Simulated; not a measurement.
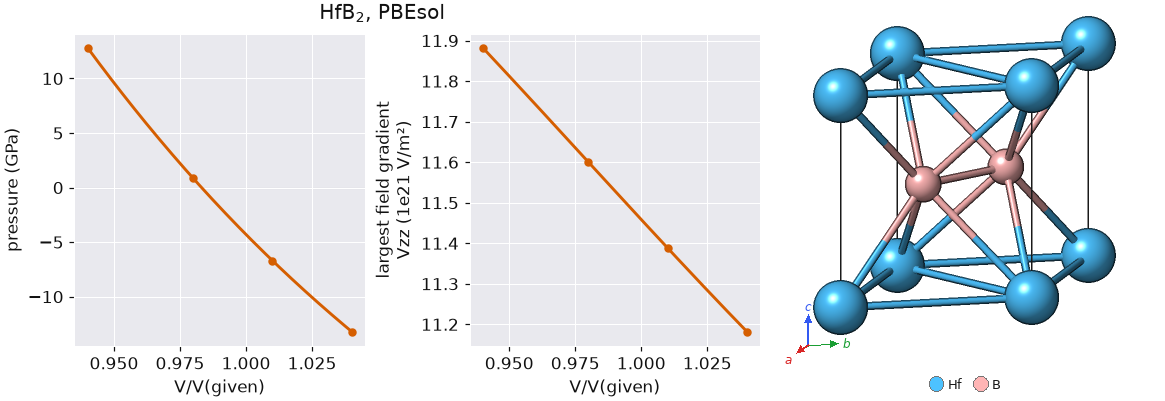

How it was computed, with an electronic-structure code: periodic Kohn-Sham DFT of a crystal at fixed atoms, scaled to the stated factor times the given cell; pressure positive in compression. Level: PBEsol.

```csv
setting,value
method,all-electron PAW
relativity,scalar
k mesh,15×15×12
occupations,Fermi–Dirac
smearing width,0.03 eV
nucleus,Gaussian
```

The given structure:
```yaml
crystal:
  lattice:
    - [3.14000, 0.00000, 0.00000]
    - [-1.57000, 2.71930, 0.00000]
    - [0.00000, 0.00000, 3.48000]
  atoms:
    - { symbol: Hf, position: [0.00000, 0.00000, 0.00000] }
    - { symbol: B, position: [0.33333, 0.66667, 0.50000] }
    - { symbol: B, position: [0.66667, 0.33333, 0.50000] }
```

Caption: Pressure and largest field gradient Vzz against V/V(given) for HfB₂, space group P6/mmm (No. 191). The conventional cell is drawn beside the plot.

V(given) is 9.90 Å³/atom.

The pressure falls from 12.8 GPa at V/V(given) 0.94 to −13.2 GPa at 1.04, and changes sign near 0.98. The largest field gradient Vzz falls from 11.882 1e21 V/m² at V/V(given) 0.94 to 11.182 1e21 V/m² at 1.04.

Keep in mind: field gradient without spin-orbit coupling on heavy atoms; no gap: field gradients move with the k mesh; no spin-orbit coupling on heavy atoms; shape and atomic fractions are frozen while scaling, which makes layered, chain and framework solids too stiff.

One of the inputs:
```
crystal:
  lattice:
    - [3.1504320712, 0.0, 0.0]
    - [-1.5752160356, 2.7283542065, 0.0]
    - [0.0, 0.0, 3.4915615467]
  atoms:
    - { symbol: Hf, position: [0.0, 0.0, 0.0] }
    - { symbol: B, position: [0.3333333333, 0.6666666667, 0.5] }
    - { symbol: B, position: [0.6666666667, 0.3333333333, 0.5] }
kpoints:
  mp_grid: { grid: [15, 15, 12] }
scf:
  occupations: { method: fermi_dirac, width: 0.03 }
hamiltonian:
  xc: pbesol
  pseudopotentials: { kind: all_electron, datasets: crystal }
output:
  forces: true
  stress: true
  eigenvalues: true
  efg: { contact_densities: true }
```

Run as:
```bash
dft run input.yaml --threads 1 --pin off --max-ram 4096MiB --backend cpu --events-out ev --progress --plain --runs-dir out
```

Timing: 4 timed runs behind this (inputs of 3 atoms) took 30 to 40 s of wall time each, on one thread of Arm Neoverse V1. The hosts were shared, and the program was a development build.
